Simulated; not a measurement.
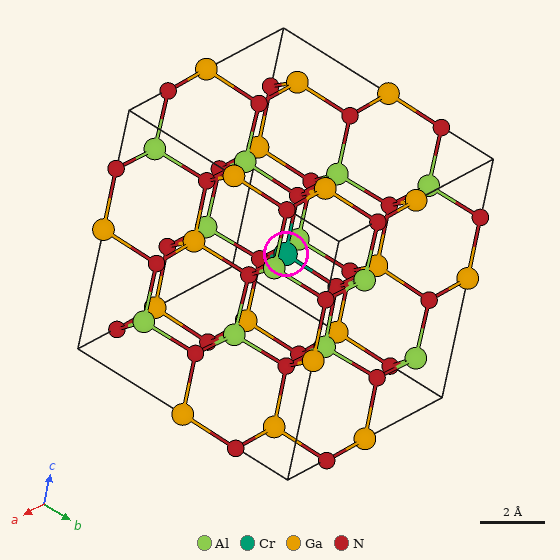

A ball-and-stick rendering, viewed from a general direction. Thin lines show the supercell, with boundary atoms drawn in all their periodic places. The host is AlGaN$_{2}$, in a cell of 32 sites, and the cell carries a charge of +1. A ring marks the defect's site.

### What defect is present?

Chromium on a gallium site (a substitutional impurity). It is bonded to four N in a tetrahedral arrangement at about 1.9 Å.

Level of theory and settings: DFT PBE, scalar-relativistic, plane waves, PAW, a cutoff energy of 420 eV, a 4×4×4 k-point grid, Gaussian smearing of 0.01 eV, collinear spins.

### Is the defect magnetic?

Yes, 2.0 μB in the cell.

The atoms were relaxed in the host's cell with the program, DFT PBE, scalar-relativistic, plane waves, PAW.

The PBE relaxation behind this (32 atoms in its input) needed 2.2 min of wall time on 4 threads of Arm Neoverse V1, with a peak memory of 1.8 GiB. The machine was shared with other jobs. The program was a development build.
